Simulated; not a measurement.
# Counting the atoms in a cell of Re₃B

Re₃B in the orthorhombic space group Cmcm, a = 2.899 Å, b = 9.337 Å and c = 7.280 Å. The picture shows the structure after relaxing cell and atoms with r²SCAN.

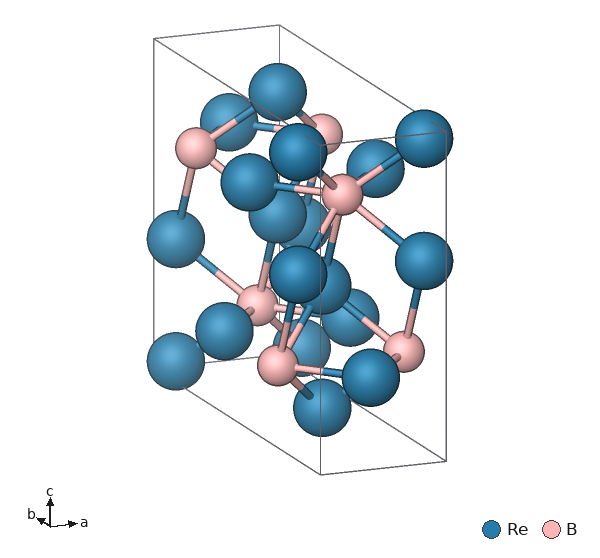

The picture shows more atoms than one cell owns: a corner is shared by eight cells, an edge by four and a face by two. That gives:

| element | place | drawn | share of each | atoms |
| --- | --- | --- | --- | --- |
| Re | on a face | 12 | 1/2 | 6 |
| Re | inside | 6 | 1 | 6 |
| B | on a face | 4 | 1/2 | 2 |
| B | inside | 2 | 1 | 2 |

So the cell holds 12 Re and 4 B, which is four formula units of Re₃B.

Its volume is 197.03 Å³ and the atoms in it weigh 2277.72 u, so the density is 2277.72 × 1.6605 / 197.03 = 19.20 g/cm³.

Measured cost: 33 s on 8 threads of Arm Neoverse V2, shared host (cell relaxation, r2SCAN, Re3B, 8 atoms, k-mesh 8×8×4, cutoff 500 eV).
